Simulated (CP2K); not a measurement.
# GFN1-xTB run of ClNO (nitrosyl chloride)

What is the energy change on altering one bond length of ClNO (nitrosyl chloride) at GFN1-xTB? 

The results are computed with CP2K 2026.2.

**The experiment to reproduce.**

From NIST CCCBDB, for the gas: dipole moment 1.9 D.

The session ends by setting its results against them.

### Step 1. Starting point

The species is ClNO (3 atoms), typed as a singlet with charge 0. As SMILES, `O=NCl`. Geometry: relaxed at PBE0-D4/def2-TZVP.

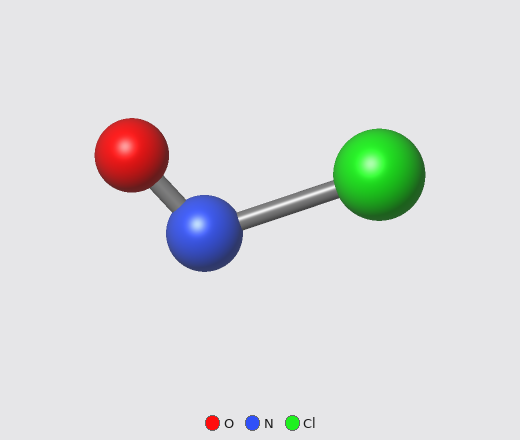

The structure, seen from a chosen angle (oxygen red, nitrogen blue, chlorine green).

### Step 2. A single-point energy at GFN1-xTB

molecule.inp

```
&FORCE_EVAL
    METHOD Quickstep
    &DFT
        CHARGE 0
        MULTIPLICITY 1
        # Quickstep
        &QS
            METHOD XTB
            EPS_DEFAULT 1.0E-10
            &XTB
                GFN_TYPE 1
                CHECK_ATOMIC_CHARGES F
            &END
        &END
        &POISSON
            PERIODIC NONE
            POISSON_SOLVER ANALYTIC
        &END
        # SCF settings
        &SCF
            SCF_GUESS ATOMIC
            EPS_SCF 1.0E-06
            MAX_SCF 150
            ADDED_MOS 8
            &DIAGONALIZATION
                ALGORITHM STANDARD
            &END
            &MIXING
                METHOD BROYDEN_MIXING
                ALPHA 0.4
                NBUFFER 8
            &END
            &SMEAR ON
                METHOD FERMI_DIRAC
                ELECTRONIC_TEMPERATURE [K] 300
            &END
        &END
        # extra output
        &PRINT
            &MOMENTS
                PERIODIC F
                REFERENCE COM
                MAX_MOMENT 1
            &END
            &MO ON
                ENERGIES T
                OCCUPATION_NUMBERS T
                NDIGITS 6
                &EACH
                    QS_SCF 0
                &END
                ADD_LAST NUMERIC
            &END
            &HIRSHFELD OFF
            &END
        &END
    &END
    # structure
    &SUBSYS
        &CELL
            ABC [angstrom] 12.1 11.5 11
            PERIODIC NONE
        &END
        &COORD
            O      1.000080    -0.338330     0.513880
            N      0.052050    -0.599550    -0.035840
            Cl    -1.052130     0.937900    -0.478040
        &END
        &TOPOLOGY
            &CENTER_COORDINATES
            &END
        &END
    &END
&END

&GLOBAL
    PROJECT_NAME molecule
    RUN_TYPE ENERGY
    PRINT_LEVEL MEDIUM
&END
```

The run is started by

```console
OMP_NUM_THREADS=1 cp2k.psmp -i molecule.inp -o molecule.out
```

The log of the run (excerpt; [...] marks lines left out):

```text
CP2K| version string:                                       CP2K version 2026.2
[...]
 GLOBAL| Method name                                                        CP2K
[...]
 GLOBAL| Run type                                                         ENERGY
[...]
                             - Atoms:                                          3
[...]
                             - Spherical basis functions:                     17
[...]
 Number of electrons:                                                         18
[...]
     1 NoMix/Diag. 0.40E+00    0.0     0.69546488       -11.9447199889 -1.19E+01
[...]
    15 Broy./Diag. 0.40E+00    0.0     0.00000041       -12.0126007362 -1.51E-07
  *** SCF run converged in    15 steps ***
[...]
  Fermi energy:                                                -0.41862751524099
[...]
 TB_DIPOLE| Moment [Debye]         -0.43991733      -1.04561020      -0.35450202
 TB_DIPOLE| Derivative [a.u.]       0.00000000       0.00000000       0.00000000
[...]
 ENERGY| Total FORCE_EVAL ( QS ) energy [hartree]            -12.012600736196305
[...]
```

Run time: 0.94 s. Hardware: 1 thread of Intel Xeon 6975P-C (Granite Rapids), shared host; peak memory 0.19 GiB.

### Step 3. The distorted shape, same level

calc.inp

```
&GLOBAL
 PROJECT calc
 RUN_TYPE ENERGY
 PRINT_LEVEL MEDIUM
&END GLOBAL

&FORCE_EVAL
 METHOD QUICKSTEP
 &DFT
  CHARGE 0
  MULTIPLICITY 1
  &QS
   METHOD XTB
   EPS_DEFAULT 1.0E-10
   &XTB
    GFN_TYPE 1
    CHECK_ATOMIC_CHARGES F
   &END XTB
  &END QS
  &POISSON
   PERIODIC NONE
   POISSON_SOLVER ANALYTIC
  &END POISSON
  &SCF
   SCF_GUESS ATOMIC
   EPS_SCF 1.0E-06
   MAX_SCF 40
   &OT ON
    MINIMIZER CG
    PRECONDITIONER FULL_SINGLE_INVERSE
   &END OT
   &OUTER_SCF
    EPS_SCF 1.0E-06
    MAX_SCF 10
   &END OUTER_SCF
  &END SCF
  &PRINT
   &MOMENTS
    PERIODIC F
    REFERENCE COM
    MAX_MOMENT 1
   &END MOMENTS
   &MO_CUBES
    NLUMO 3
    NHOMO -1
    WRITE_CUBE F
   &END MO_CUBES
   &HIRSHFELD OFF
   &END HIRSHFELD
  &END PRINT
 &END DFT
 &SUBSYS
  &CELL
   ABC [angstrom] 13.4 13.4 11.5
   PERIODIC NONE
  &END CELL
  &COORD
   O      2.325071    -2.183235     1.044510
   N      1.377041    -2.444455     0.494790
   Cl    -1.052130     0.937900    -0.478040
  &END COORD
  &TOPOLOGY
   &CENTER_COORDINATES
   &END CENTER_COORDINATES
  &END TOPOLOGY
 &END SUBSYS
&END FORCE_EVAL
```

The run is started by

```console
OMP_NUM_THREADS=1 cp2k.psmp -i calc.inp > calc.out 2>&1
```

The log of the run (excerpt; [...] marks lines left out):

```text
CP2K| version string:                                       CP2K version 2026.2
[...]
 GLOBAL| Method name                                                        CP2K
[...]
 GLOBAL| Run type                                                         ENERGY
[...]
                             - Atoms:                                          3
[...]
                             - Spherical basis functions:                     17
[...]
 Number of electrons:                                                         18
[...]
     1 OT CG       0.80E-01    0.0     0.18488490       -11.7261771855 -1.17E+01
[...]
    37 OT CG       0.81E-01    0.0     0.00000074       -11.9107764641 -7.14E-12
  *** SCF run converged in    37 steps ***
[...]
 TB_DIPOLE| Moment [Debye]          2.12544524      -3.82123863       0.75851377
 TB_DIPOLE| Derivative [a.u.]       0.00000000       0.00000000       0.00000000
[...]
 ENERGY| Total FORCE_EVAL ( QS ) energy [hartree]            -11.910776464106434
[...]
```

It took 3.3 s on 1 thread of Intel Xeon 6975P-C (Granite Rapids), shared host; peak memory 0.19 GiB.

### Step 4. Outcome

Level: GFN1-xTB.

| quantity | value |
| --- | --- |
| first shape: total energy | -12.01260 Eh |
| first shape: dipole moment (from atomic charges alone) | 1.19 D |
| first shape: HOMO energy | -12.66 eV |
| first shape: LUMO energy | -10.50 eV |
| first shape: HOMO–LUMO gap | 2.16 eV |
| first shape: dispersion energy | -1.39 kJ/mol |
| distorted shape: total energy | -11.91078 Eh |
| distorted shape: dipole moment (from atomic charges alone) | 4.44 D |
| distorted shape: HOMO energy | -12.01 eV |
| distorted shape: dispersion energy | -0.88 kJ/mol |
| energy change with the N2–Cl3 bond stretched from 1.944 to 4.276 Å | 2.771 eV |

One bond (distorted shape) is far stretched, which a spin-restricted single reference describes badly. With the N2–Cl3 bond stretched from 1.944 to 4.276 Å the energy rises by 2.77 eV (64 kcal/mol). The first shape isn't relaxed at this level, so the change isn't measured from a minimum. A restricted reference can't describe the breaking bond well at this length. The measured dipole moment is 1.90 D (NIST CCCBDB); the computed value is 0.71 D (37 %) too low.
